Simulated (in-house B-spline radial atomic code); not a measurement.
**Pb³⁺: ionisation energy by several methods**

Wanted: one ionisation energy, Pb³⁺ to configuration [Xe] 4f14 5d10, up the ladder of functionals.

Program: in-house B-spline radial atomic code version 1. Level of theory: scalar-relativistic (X2C), several functionals, spin-polarised; spherical all-electron atom at the radial basis limit. These are calculated values, not measurements, unless marked.

### 1 The system

| Property | Result |
| --- | --- |
| element | lead (Z = 82) |
| charge | +3 |
| electrons | 79 |
| configuration | [Xe] 4f14 5d10 6s1 |
| nucleus | Fermi, rms radius 5.501 fm |

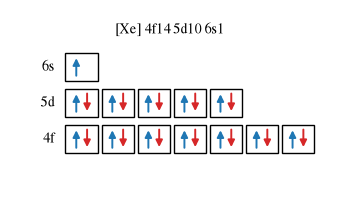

Outer shells as boxes.

Where spins are not typed, each open shell is filled with up spins first.

### 2 TPSSh, a global hybrid

The run's settings:

```ini
Z = 82
electrons = 79.0
configuration = [Xe] 4f14 5d10 6s1
hamiltonian = x2c
method = tpssh
spin_polarised = True
nucleus = fermi
rms_radius = 5.5012
mass_number = 208
atomic_mass = 207.976652005
speed_of_light = 137.035999084
```

### 3 LDA (PW92)

Changes to the settings of step 2:

```diff
@@ -4,3 +4,3 @@
 hamiltonian = x2c
-method = tpssh
+method = lda,pw
 spin_polarised = True
```

### 4 CAM-B3LYP, a range-separated hybrid

Changes to the settings of step 3:

```diff
@@ -4,3 +4,3 @@
 hamiltonian = x2c
-method = lda,pw
+method = camb3lyp
 spin_polarised = True
```

### 5 LDA (VWN5)

Changes to the settings of step 4:

```diff
@@ -4,3 +4,3 @@
 hamiltonian = x2c
-method = camb3lyp
+method = lda,vwn
 spin_polarised = True
```

### 6 PBE, a GGA

Changes to the settings of step 5:

```diff
@@ -4,3 +4,3 @@
 hamiltonian = x2c
-method = lda,vwn
+method = pbe,pbe
 spin_polarised = True
```

### 7 r2SCAN, a meta-GGA

Changes to the settings of step 6:

```diff
@@ -4,3 +4,3 @@
 hamiltonian = x2c
-method = pbe,pbe
+method = r2scan
 spin_polarised = True
```

### 8 Hartree-Fock

Changes to the settings of step 7:

```diff
@@ -4,3 +4,3 @@
 hamiltonian = x2c
-method = r2scan
+method = hf
 spin_polarised = True
```

Q: The tabulated ionisation energy is 42.3326 ± 0.0001 eV (measured; NIST Atomic Spectra Database). What does each method give, and which comes nearest?

The runs gave:

| method | rung | total energy (hartree) | ΔSCF (eV) | −ε highest (eV) | ΔSCF less tabulated (eV) |
| --- | --- | --- | --- | --- | --- |
| LDA (PW92) | LDA | -20871.7151 | 43.334 | 38.297 (6s up) | +1.001 |
| LDA (VWN5) | LDA | -20871.7493 | 43.341 | 38.306 (6s up) | +1.008 |
| PBE | GGA | -20884.3234 | 42.878 | 37.882 (6s up) | +0.545 |
| r2SCAN | meta-GGA | -20884.2854 | 42.639 | 38.143 (6s up) | +0.306 |
| TPSSh | global hybrid | -20883.4751 | 42.390 | 38.068 (6s up) | +0.058 |
| CAM-B3LYP | range-separated hybrid | -20885.3788 | 42.747 | 40.390 (6s up) | +0.414 |
| Hartree-Fock | Hartree-Fock | -20878.3278 | 40.562 | 40.821 (6s up) | -1.770 |

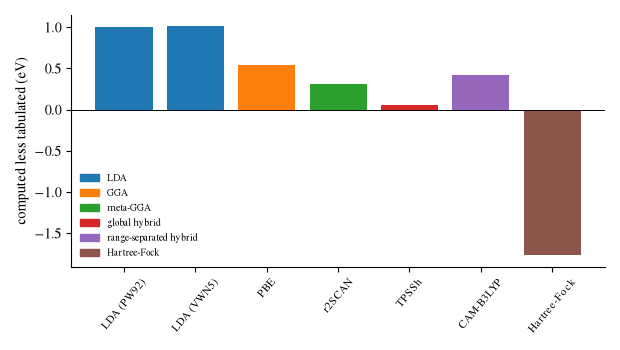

Error of each method against the tabulated value; one colour a rung.

What this shows: Against the tabulated ionisation energy, 42.3326 ± 0.0001 eV (measured; NIST Atomic Spectra Database), the best here is TPSSh (+0.058 eV) and the worst Hartree-Fock (-1.770 eV, or 4.2 %). Mean absolute error by rung (exchange-only levels left out): LDA 1.00 eV, GGA 0.55 eV, meta-GGA 0.31 eV, global hybrid 0.06 eV, range-separated hybrid 0.41 eV, Hartree-Fock 1.77 eV. Relativistic terms that these runs lack can be as large as the gaps between close methods, so the nearest may be so by luck. PBE is off by +0.545 eV. Spin-orbit coupling is left out. For the semilocal functionals minus the highest level recovers only 88 to 89 % of their own ΔSCF value, a mark of self-interaction.

Members of this set that are not shown: 1 did not converge.

**Sources of the measured values.**

NIST Atomic Spectra Database reports: ionisation energy of Pb³⁺ 42.3326 eV.

Cost: 7 timed runs behind this needed 0.26 to 2.5 s of wall time each (median 0.4 s), on one thread (processor not recorded).
